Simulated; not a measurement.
# C₄H₈Br₂: one molecule under many settings

How do the results and run time of C₄H₈Br₂ respond when the settings are drawn wide?

Program: an electronic-structure code, Gaussian basis. Level of theory: the settings change from run to run. These are calculated values, not measurements.

## Step 1: The geometry

An earlier PBE0-D4 in a triple-zeta def2 set relaxation fixed the geometry.

14 atoms, charge 0, spin multiplicity 1.

Atoms are counted from 1 here; the program's logs count them from 0.

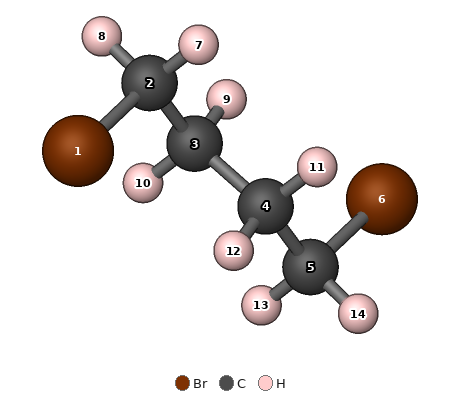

The structure; bromine brown, carbon dark grey, hydrogen pink; atoms are numbered from 1 in the order of the file.

## Step 2: r2SCAN50/6-31G

Options: D4 dispersion.

The input, in.yaml:

```yaml
crystal:
  periodic: [false, false, false]
  atoms:
    - {symbol: Br, position_ang: [-2.338116, 0.255883, 1.932084]}
    - {symbol: C, position_ang: [-0.430273, 0.649062, 1.780677]}
    - {symbol: C, position_ang: [0.043994, 0.671658, 0.349712]}
    - {symbol: C, position_ang: [-0.043226, -0.671916, -0.349366]}
    - {symbol: C, position_ang: [0.429813, -0.649096, -1.780726]}
    - {symbol: Br, position_ang: [2.337135, -0.254075, -1.933902]}
    - {symbol: H, position_ang: [0.070026, -0.119655, 2.368084]}
    - {symbol: H, position_ang: [-0.301572, 1.613600, 2.266291]}
    - {symbol: H, position_ang: [1.088476, 1.005045, 0.362417]}
    - {symbol: H, position_ang: [-0.518637, 1.424468, -0.211631]}
    - {symbol: H, position_ang: [0.520148, -1.424514, 0.211517]}
    - {symbol: H, position_ang: [-1.087598, -1.005695, -0.361286]}
    - {symbol: H, position_ang: [-0.071764, 0.119048, -2.367788]}
    - {symbol: H, position_ang: [0.301604, -1.613831, -2.266082]}
basis:
  gaussian: {orbitals: 6-31G}
hamiltonian: {xc: {name: r2SCAN50}, dispersion: d4}
output: {forces: true}
```

On the command line:

```bash
$ dft run in.yaml --threads 2 --pin off --events-out ev --progress --plain --max-ram 31744MiB --backend cpu
```

What it wrote:

```text
Functional definition: r2SCAN50
  name "r2SCAN50"
  cite "Bursch, Neugebauer, Ehlert & Grimme, J. Chem. Phys. 156, 134105 (2022) doi:10.1063/5.0086040"
  cite "Furness, Kaplan, Ning, Perdew & Sun, J. Phys. Chem. Lett. 11, 8208 (2020) doi:10.1021/acs.jpclett.0c02405"
  cite "Furness, Kaplan, Ning, Perdew & Sun, J. Phys. Chem. Lett. 11, 9248 (2020) doi:10.1021/acs.jpclett.0c03077"
  parent r2scan
  parameter a = 0.5
  parameter k0 = 0.174
  parameter k1 = 0.065
  parameter a1 = 4.9479
  exchange = (1 - a)*r2scan_x(k0 = k0, k1 = k1, a1 = a1) + a*exact_x
  correlation = r2scan_c
1284 factors; integrals over basis functions are off by at most 4.7e-4 eV
mean field evaluation 1: about -144344.0577 eV, gradient 2.7e1 eV
mean field evaluation 2: about -144344.8757 eV, gradient 2.0e1 eV
mean field evaluation 4: about -144345.8985 eV, gradient 1.0e0 eV
mean field evaluation 8: about -144346.2842 eV, gradient 6.6e-2 eV
mean field evaluation 16: about -144346.2842 eV, gradient 7.4e-6 eV
mean field -144346.28423542 eV, -5304.6281042259 hartree, gradient 7.8e-6 eV, S^2 0.000000; 0 other end points of the search recorded, 0 dependent functions left out
the calculation of the forces begins
reference -144346.28424111 eV, -5304.6281044353 hartree; 51, 51 occupied and 59, 59 virtual orbitals, 1284 factors
Total energy: -144346.40148753 eV, -5304.6324131617 hartree
Atom 0 at    -2.338116     0.255883     1.932084 Å, force    -0.551876    -0.107066     0.025476 eV/Å
Atom 1 at    -0.430273     0.649062     1.780677 Å, force     0.599856     0.101056     0.199980 eV/Å
Atom 2 at     0.043994     0.671658     0.349712 Å, force     0.133078     0.232008    -0.068648 eV/Å
Atom 3 at    -0.043226    -0.671916    -0.349366 Å, force    -0.133017    -0.232067     0.068750 eV/Å
Atom 4 at     0.429813    -0.649096    -1.780726 Å, force    -0.599850    -0.101689    -0.199381 eV/Å
Atom 5 at     2.337135    -0.254075    -1.933902 Å, force     0.551693     0.107474    -0.025873 eV/Å
Atom 6 at     0.070026    -0.119655     2.368084 Å, force    -0.069611     0.198391    -0.169558 eV/Å
Atom 7 at    -0.301572     1.613600     2.266291 Å, force     0.019283    -0.229455    -0.142797 eV/Å
Atom 8 at     1.088476     1.005045     0.362417 Å, force    -0.217594    -0.068528    -0.005789 eV/Å
Atom 9 at    -0.518637     1.424468    -0.211631 Å, force     0.107441    -0.165734     0.098273 eV/Å
Atom 10 at     0.520148    -1.424514     0.211517 Å, force    -0.107688     0.165714    -0.098211 eV/Å
Atom 11 at    -1.087598    -1.005695    -0.361286 Å, force     0.217545     0.068617     0.005569 eV/Å
Atom 12 at    -0.071764     0.119048    -2.367788 Å, force     0.070066    -0.198206     0.169434 eV/Å
Atom 13 at     0.301604    -1.613831    -2.266082 Å, force    -0.019327     0.229487     0.142777 eV/Å
Dipole moment:     0.000148    -0.000443     0.000479 e Å
```

Run time: 6.5 s. Hardware: 2 threads of AMD EPYC 7R13, shared host; peak memory 0.37 GiB.

Largest force 0.640 eV/Å, dipole 0.00 D.

## Step 3: LC-wPBE/cc-pVTZ-DK

Set apart from the defaults: the search for lower states set to light.

in.yaml: that of step 2 with these lines changed.

```diff
@@ -18,4 +18,5 @@
 basis:
-  gaussian: {orbitals: 6-31G}
-hamiltonian: {xc: {name: r2SCAN50}, dispersion: d4}
+  gaussian: {orbitals: cc-pVTZ-DK}
+hamiltonian: {xc: {name: LC-wPBE}}
+scf: {lower_state_search: light}
 output: {forces: true}
```

On the command line:

```bash
$ dft run in.yaml --threads 2 --pin off --events-out ev --progress --plain --max-ram 31744MiB --backend cuda --devices 0, --max-vram 18GiB
```

What it wrote:

```text
Functional definition: LC-wPBE
  name "LC-wPBE"
  cite "Vydrov & Scuseria, J. Chem. Phys. 125, 234109 (2006) doi:10.1063/1.2409292"
  cite "Heyd & Scuseria, J. Chem. Phys. 120, 7274 (2004) doi:10.1063/1.1668634"
  cite "Ernzerhof & Perdew, J. Chem. Phys. 109, 3313 (1998) doi:10.1063/1.476928"
  cite "Perdew, Burke & Ernzerhof, Phys. Rev. Lett. 77, 3865 (1996) doi:10.1103/PhysRevLett.77.3865"
  parent pbe
  parameter omega = 0.4/bohr
  exchange = pbe_x_sr(omega) + exact_x_lr(omega)
  correlation = pbe_c
1894 factors; their error is unknown
556 factors; integrals over basis functions are off by at most 4.8e-5 eV
mean field evaluation 1: about -146101.0390 eV, gradient 3.7e1 eV
mean field evaluation 2: about -146102.6568 eV, gradient 2.5e1 eV
mean field evaluation 4: about -146104.0833 eV, gradient 1.1e0 eV
mean field evaluation 8: about -146104.0583 eV, gradient 4.0e-1 eV
mean field evaluation 16: about -146104.0586 eV, gradient 2.3e-5 eV
mean field -146104.05855933 eV, -5369.2251191676 hartree, gradient 2.4e-5 eV, S^2 0.000000; 0 other end points of the search recorded, 0 dependent functions left out
the calculation of the forces begins
reference -146104.05855934 eV, -5369.2251191678 hartree; 51, 51 occupied and 267, 267 virtual orbitals, 1894 factors
Total energy: -146104.05855934 eV, -5369.2251191678 hartree
Relativity: scalar
Atom 0 at    -2.338116     0.255883     1.932084 Å, force     0.368442     0.083571    -0.035671 eV/Å
Atom 1 at    -0.430273     0.649062     1.780677 Å, force    -0.360501    -0.087613     0.104112 eV/Å
Atom 2 at     0.043994     0.671658     0.349712 Å, force     0.076457     0.077709    -0.058177 eV/Å
Atom 3 at    -0.043226    -0.671916    -0.349366 Å, force    -0.076515    -0.077748     0.058199 eV/Å
Atom 4 at     0.429813    -0.649096    -1.780726 Å, force     0.360444     0.087941    -0.104412 eV/Å
Atom 5 at     2.337135    -0.254075    -1.933902 Å, force    -0.368344    -0.084042     0.036103 eV/Å
Atom 6 at     0.070026    -0.119655     2.368084 Å, force    -0.022306     0.058696    -0.045001 eV/Å
Atom 7 at    -0.301572     1.613600     2.266291 Å, force     0.006510    -0.066101    -0.038232 eV/Å
Atom 8 at     1.088476     1.005045     0.362417 Å, force    -0.102436    -0.029897    -0.005572 eV/Å
Atom 9 at    -0.518637     1.424468    -0.211631 Å, force     0.033906    -0.063909     0.047070 eV/Å
Atom 10 at     0.520148    -1.424514     0.211517 Å, force    -0.034059     0.063896    -0.047040 eV/Å
Atom 11 at    -1.087598    -1.005695    -0.361286 Å, force     0.102425     0.029952     0.005480 eV/Å
Atom 12 at    -0.071764     0.119048    -2.367788 Å, force     0.022502    -0.058586     0.044914 eV/Å
Atom 13 at     0.301604    -1.613831    -2.266082 Å, force    -0.006524     0.066130     0.038228 eV/Å
Dipole moment:     0.000128    -0.000366     0.000399 e Å
```

Wall time 4.2 s (1 × H100 (card shared with other runs) with 2 threads of AMD EPYC 7R13, shared host); peak host memory 0.93 GiB.

Largest force 0.385 eV/Å, dipole 0.00 D.

## Step 4: SVWN5/aug-pcseg-2

in.yaml: that of step 3 with these lines changed.

```diff
@@ -18,5 +18,4 @@
 basis:
-  gaussian: {orbitals: cc-pVTZ-DK}
-hamiltonian: {xc: {name: LC-wPBE}}
-scf: {lower_state_search: light}
+  gaussian: {orbitals: aug-pcseg-2}
+hamiltonian: {xc: {name: SVWN5}}
 output: {forces: true}
```

The command is unchanged.

What it wrote:

```text
Functional definition: SVWN5
  name "SVWN5"
  cite "Dirac, Proc. Camb. Phil. Soc. 26, 376 (1930) doi:10.1017/S0305004100016108"
  cite "Slater, Phys. Rev. 81, 385 (1951) doi:10.1103/PhysRev.81.385"
  cite "Vosko, Wilk & Nusair, Can. J. Phys. 58, 1200 (1980) doi:10.1139/p80-159"
  exchange = slater_x
  correlation = vwn5_c
2156 factors; their error is unknown
mean field evaluation 1: about -144116.9022 eV, gradient 1.1e2 eV
mean field evaluation 2: about -143923.7147 eV, gradient 2.5e2 eV
mean field evaluation 4: about -144142.1914 eV, gradient 2.4e1 eV
mean field evaluation 8: about -144143.5127 eV, gradient 2.4e-1 eV
mean field evaluation 16: about -144143.3927 eV, gradient 8.0e-3 eV
mean field -144143.39266047 eV, -5297.1719763716 hartree, gradient 3.9e-5 eV, S^2 0.000000; 0 other end points of the search recorded, 0 dependent functions left out
the calculation of the forces begins
reference -144143.39273686 eV, -5297.1719791790 hartree; 51, 51 occupied and 435, 435 virtual orbitals, 2156 factors
Total energy: -144143.39273686 eV, -5297.1719791790 hartree
Atom 0 at    -2.338116     0.255883     1.932084 Å, force     0.121234    -0.007206    -0.068763 eV/Å
Atom 1 at    -0.430273     0.649062     1.780677 Å, force    -0.122189    -0.042636    -0.618508 eV/Å
Atom 2 at     0.043994     0.671658     0.349712 Å, force    -0.290941    -0.574596     0.322029 eV/Å
Atom 3 at    -0.043226    -0.671916    -0.349366 Å, force     0.290448     0.574643    -0.322244 eV/Å
Atom 4 at     0.429813    -0.649096    -1.780726 Å, force     0.122776     0.042846     0.618440 eV/Å
Atom 5 at     2.337135    -0.254075    -1.933902 Å, force    -0.121148     0.006935     0.068959 eV/Å
Atom 6 at     0.070026    -0.119655     2.368084 Å, force     0.142832    -0.256275     0.170029 eV/Å
Atom 7 at    -0.301572     1.613600     2.266291 Å, force     0.022783     0.287412     0.149582 eV/Å
Atom 8 at     1.088476     1.005045     0.362417 Å, force     0.344042     0.082202    -0.031210 eV/Å
Atom 9 at    -0.518637     1.424468    -0.211631 Å, force    -0.167594     0.214932    -0.174726 eV/Å
Atom 10 at     0.520148    -1.424514     0.211517 Å, force     0.167697    -0.214842     0.174535 eV/Å
Atom 11 at    -1.087598    -1.005695    -0.361286 Å, force    -0.344154    -0.082204     0.031388 eV/Å
Atom 12 at    -0.071764     0.119048    -2.367788 Å, force    -0.143151     0.256220    -0.169990 eV/Å
Atom 13 at     0.301604    -1.613831    -2.266082 Å, force    -0.022634    -0.287431    -0.149522 eV/Å
Dipole moment:     0.000125    -0.000356     0.000403 e Å
```

It took 3.1 s on 1 × H100 (card shared with other runs) with 2 threads of AMD EPYC 7R13, shared host; peak host memory 1.1 GiB.

Largest force 0.720 eV/Å, dipole 0.00 D.

## Step 5: SPW92/aug-pcseg-2

Options: unrestricted orbitals, high accuracy.

in.yaml: that of step 4 with these lines changed.

```diff
@@ -19,3 +19,5 @@
   gaussian: {orbitals: aug-pcseg-2}
-hamiltonian: {xc: {name: SVWN5}}
+magnetization: {spin_polarized: true, initial_magnetization: 0}
+hamiltonian: {xc: {name: SPW92}}
+accuracy: high
 output: {forces: true}
```

The command is unchanged.

What it wrote:

```text
Functional definition: SPW92
  name "SPW92"
  cite "Dirac, Proc. Camb. Phil. Soc. 26, 376 (1930) doi:10.1017/S0305004100016108"
  cite "Slater, Phys. Rev. 81, 385 (1951) doi:10.1103/PhysRev.81.385"
  cite "Perdew & Wang, Phys. Rev. B 45, 13244 (1992) doi:10.1103/PhysRevB.45.13244"
  exchange = slater_x
  correlation = pw_c
6979 factors; integrals over basis functions are off by at most 4.8e-9 eV
mean field evaluation 1: about -144115.8008 eV, gradient 7.5e1 eV
mean field evaluation 2: about -143921.2949 eV, gradient 1.8e2 eV
mean field evaluation 4: about -144141.0815 eV, gradient 1.7e1 eV
mean field evaluation 8: about -144142.4121 eV, gradient 1.8e-1 eV
mean field evaluation 16: about -144142.4122 eV, gradient 2.4e-5 eV
mean field -144142.41218488 eV, -5297.1359445583 hartree, gradient 9.6e-8 eV, S^2 0.000000; 0 other end points of the search recorded, 0 dependent functions left out
the calculation of the forces begins
reference -144142.41219206 eV, -5297.1359448220 hartree; 51, 51 occupied and 435, 435 virtual orbitals, 6979 factors
Total energy: -144142.41219206 eV, -5297.1359448220 hartree
Atom 0 at    -2.338116     0.255883     1.932084 Å, force     0.113542    -0.008725    -0.067791 eV/Å
Atom 1 at    -0.430273     0.649062     1.780677 Å, force    -0.122389    -0.042214    -0.617787 eV/Å
Atom 2 at     0.043994     0.671658     0.349712 Å, force    -0.290750    -0.574332     0.321665 eV/Å
Atom 3 at    -0.043226    -0.671916    -0.349366 Å, force     0.290258     0.574379    -0.321879 eV/Å
Atom 4 at     0.429813    -0.649096    -1.780726 Å, force     0.122977     0.042419     0.617714 eV/Å
Atom 5 at     2.337135    -0.254075    -1.933902 Å, force    -0.113463     0.008461     0.067982 eV/Å
Atom 6 at     0.070026    -0.119655     2.368084 Å, force     0.146326    -0.261347     0.174101 eV/Å
Atom 7 at    -0.301572     1.613600     2.266291 Å, force     0.023826     0.293920     0.153115 eV/Å
Atom 8 at     1.088476     1.005045     0.362417 Å, force     0.351007     0.084660    -0.031032 eV/Å
Atom 9 at    -0.518637     1.424468    -0.211631 Å, force    -0.171328     0.220241    -0.178553 eV/Å
Atom 10 at     0.520148    -1.424514     0.211517 Å, force     0.171436    -0.220149     0.178360 eV/Å
Atom 11 at    -1.087598    -1.005695    -0.361286 Å, force    -0.351119    -0.084662     0.031216 eV/Å
Atom 12 at    -0.071764     0.119048    -2.367788 Å, force    -0.146650     0.261289    -0.174058 eV/Å
Atom 13 at     0.301604    -1.613831    -2.266082 Å, force    -0.023674    -0.293940    -0.153053 eV/Å
Dipole moment:     0.000125    -0.000356     0.000403 e Å
```

Wall time 16 s (1 × H100 (card shared with other runs) with 2 threads of AMD EPYC 7R13, shared host); peak host memory 1.8 GiB.

Largest force 0.720 eV/Å, dipole 0.00 D, ⟨S²⟩ 0.000.

## Step 6: PBEsol/aug-pcseg-2

This run has atoms shaken by 0.03 Å, D4 dispersion.

The input, in.yaml:

```yaml
crystal:
  periodic: [false, false, false]
  atoms:
    - {symbol: Br, position_ang: [-2.267657, 0.261022, 1.947610]}
    - {symbol: C, position_ang: [-0.437967, 0.701350, 1.778474]}
    - {symbol: C, position_ang: [0.039012, 0.610075, 0.353790]}
    - {symbol: C, position_ang: [-0.062163, -0.660458, -0.330497]}
    - {symbol: C, position_ang: [0.398681, -0.699171, -1.774897]}
    - {symbol: Br, position_ang: [2.320177, -0.238975, -1.949066]}
    - {symbol: H, position_ang: [0.063679, -0.143132, 2.341048]}
    - {symbol: H, position_ang: [-0.331127, 1.614990, 2.253098]}
    - {symbol: H, position_ang: [1.104169, 0.996413, 0.316202]}
    - {symbol: H, position_ang: [-0.541954, 1.445338, -0.206382]}
    - {symbol: H, position_ang: [0.484316, -1.358492, 0.220650]}
    - {symbol: H, position_ang: [-1.114142, -1.018663, -0.346150]}
    - {symbol: H, position_ang: [-0.075750, 0.141044, -2.360755]}
    - {symbol: H, position_ang: [0.318549, -1.627578, -2.268526]}
basis:
  gaussian: {orbitals: aug-pcseg-2}
hamiltonian: {xc: {name: PBEsol}, dispersion: d4}
```

Launched as before.

What it wrote:

```text
Functional definition: PBEsol
  name "PBEsol"
  cite "Perdew et al., Phys. Rev. Lett. 100, 136406 (2008) doi:10.1103/PhysRevLett.100.136406"
  cite "Perdew, Burke & Ernzerhof, Phys. Rev. Lett. 77, 3865 (1996) doi:10.1103/PhysRevLett.77.3865"
  parent pbesol
  exchange = pbesol_x
  correlation = pbesol_c
2156 factors; their error is unknown
mean field evaluation 1: about -144214.0682 eV, gradient 1.0e2 eV
mean field evaluation 2: about -144029.5200 eV, gradient 2.4e2 eV
mean field evaluation 4: about -144238.0461 eV, gradient 2.4e1 eV
mean field evaluation 8: about -144239.3154 eV, gradient 2.0e-1 eV
mean field evaluation 16: about -144239.2022 eV, gradient 4.3e-4 eV
mean field -144239.20224018 eV, -5300.6929134837 hartree, gradient 4.3e-5 eV, S^2 0.000000; 0 other end points of the search recorded, 0 dependent functions left out
reference -144239.20231939 eV, -5300.6929163946 hartree; 51, 51 occupied and 435, 435 virtual orbitals, 2156 factors
Total energy: -144239.32537678 eV, -5300.6974386705 hartree
```

It took 3 s on 1 × H100 (card shared with other runs) with 2 threads of AMD EPYC 7R13, shared host; peak host memory 1.1 GiB.

## Step 7: B3LYP5/aug-pcseg-2

Options: finite nuclei, a point charge of 2.00 e beside it.

The input, in.yaml:

```yaml
crystal:
  periodic: [false, false, false]
  atoms:
    - {symbol: Br, position_ang: [-2.338116, 0.255883, 1.932084]}
    - {symbol: C, position_ang: [-0.430273, 0.649062, 1.780677]}
    - {symbol: C, position_ang: [0.043994, 0.671658, 0.349712]}
    - {symbol: C, position_ang: [-0.043226, -0.671916, -0.349366]}
    - {symbol: C, position_ang: [0.429813, -0.649096, -1.780726]}
    - {symbol: Br, position_ang: [2.337135, -0.254075, -1.933902]}
    - {symbol: H, position_ang: [0.070026, -0.119655, 2.368084]}
    - {symbol: H, position_ang: [-0.301572, 1.613600, 2.266291]}
    - {symbol: H, position_ang: [1.088476, 1.005045, 0.362417]}
    - {symbol: H, position_ang: [-0.518637, 1.424468, -0.211631]}
    - {symbol: H, position_ang: [0.520148, -1.424514, 0.211517]}
    - {symbol: H, position_ang: [-1.087598, -1.005695, -0.361286]}
    - {symbol: H, position_ang: [-0.071764, 0.119048, -2.367788]}
    - {symbol: H, position_ang: [0.301604, -1.613831, -2.266082]}
basis:
  gaussian: {orbitals: aug-pcseg-2, nuclear_model: gaussian, point_charges: [{charge: 2.00, position_ang: [6.747, -0.333, -0.230]}]}
hamiltonian: {xc: {name: B3LYP5}}
```

Launched as before.

What it wrote:

```text
Functional definition: B3LYP5
  name "B3LYP5"
  cite "Stephens, Devlin, Chabalowski & Frisch, J. Phys. Chem. 98, 11623 (1994) doi:10.1021/j100096a001"
  cite "Becke, Phys. Rev. A 38, 3098 (1988) doi:10.1103/PhysRevA.38.3098"
  cite "Lee, Yang & Parr, Phys. Rev. B 37, 785 (1988) doi:10.1103/PhysRevB.37.785"
  cite "Vosko, Wilk & Nusair, Can. J. Phys. 58, 1200 (1980) doi:10.1139/p80-159"
  parameter a0 = 0.2
  parameter ax = 0.72
  parameter ac = 0.81
  exchange = (1 - a0 - ax)*slater_x + ax*b88_x + a0*exact_x
  correlation = (1 - ac)*vwn5_c + ac*lyp_c
2190 factors; their error is unknown
mean field evaluation 1: about -144331.6902 eV, gradient 9.4e1 eV
mean field evaluation 2: about -143658.5685 eV, gradient 4.4e2 eV
mean field evaluation 4: about -144363.5717 eV, gradient 2.9e1 eV
mean field evaluation 8: about -144350.8451 eV, gradient 3.7e1 eV
mean field evaluation 16: about -144367.1615 eV, gradient 2.6e-2 eV
mean field evaluation 32: about -144355.5956 eV, gradient 3.4e1 eV
a density is far from that of the atoms, so the factors are made again for it
3184 factors; integrals over basis functions are off by at most 1.2e-3 eV
mean field evaluation 64: about -144367.1628 eV, gradient 9.6e-4 eV
mean field -144367.16280994 eV, -5305.3953776879 hartree, gradient 1.8e-6 eV, S^2 0.000000; 0 other end points of the search recorded, 0 dependent functions left out
reference -144367.16337174 eV, -5305.3953983333 hartree; 51, 51 occupied and 435, 435 virtual orbitals, 3184 factors
Total energy: -144367.16337174 eV, -5305.3953983333 hartree
```

Wall time 12 s (1 × H100 (card shared with other runs) with 2 threads of AMD EPYC 7R13, shared host); peak host memory 1.3 GiB.

## Step 8: rPW86-PBE/cc-pVTZ-DK

Set apart from the defaults: charge +1, multiplicity 2, the search for lower states set to full.

in.yaml: that of step 7 with these lines changed.

```diff
@@ -18,3 +18,6 @@
 basis:
-  gaussian: {orbitals: aug-pcseg-2, nuclear_model: gaussian, point_charges: [{charge: 2.00, position_ang: [6.747, -0.333, -0.230]}]}
-hamiltonian: {xc: {name: B3LYP5}}
+  gaussian: {orbitals: cc-pVTZ-DK}
+total_charge: 1
+magnetization: {spin_polarized: true, initial_magnetization: 1}
+hamiltonian: {xc: {name: rPW86-PBE}}
+scf: {lower_state_search: full}
```

The command is unchanged.

What it wrote:

```text
Functional definition: rPW86-PBE
  name "rPW86-PBE"
  cite "Murray, Lee & Langreth, J. Chem. Theory Comput. 5, 2754 (2009) doi:10.1021/ct900365q"
  cite "Perdew, Burke & Ernzerhof, Phys. Rev. Lett. 77, 3865 (1996) doi:10.1103/PhysRevLett.77.3865"
  parent pbe
  exchange = rpw86_x
  correlation = pbe_c
1894 factors; their error is unknown
mean field evaluation 1: about -146142.6084 eV, gradient 8.4e1 eV
mean field evaluation 2: about -145980.7657 eV, gradient 1.7e2 eV
mean field evaluation 4: about -146168.2476 eV, gradient 3.5e1 eV
mean field evaluation 8: about -146174.8419 eV, gradient 1.1e1 eV
mean field evaluation 16: about -146176.6897 eV, gradient 1.0e-1 eV
mean field evaluation 32: about -146176.5390 eV, gradient 3.1e0 eV
mean field evaluation 64: about -146176.5954 eV, gradient 6.0e-4 eV
mean field evaluation 96: about -146142.2659 eV, gradient 7.0e1 eV
mean field evaluation 128: about -146173.8200 eV, gradient 5.0e0 eV
mean field evaluation 160: about -146175.0054 eV, gradient 1.2e1 eV
mean field -146176.65631561 eV, -5371.8930375024 hartree, gradient 2.1e-6 eV, S^2 0.751095; 14 other end points of the search recorded, 0 dependent functions left out
reference -146176.65643549 eV, -5371.8930419080 hartree; 51, 50 occupied and 267, 268 virtual orbitals, 1894 factors
Total energy: -146176.65643549 eV, -5371.8930419080 hartree
Relativity: scalar
```

Wall time 24 s (1 × H100 (card shared with other runs) with 2 threads of AMD EPYC 7R13, shared host); peak host memory 1.1 GiB.

⟨S²⟩ 0.751.

(Part 1 of 2 ends here.)
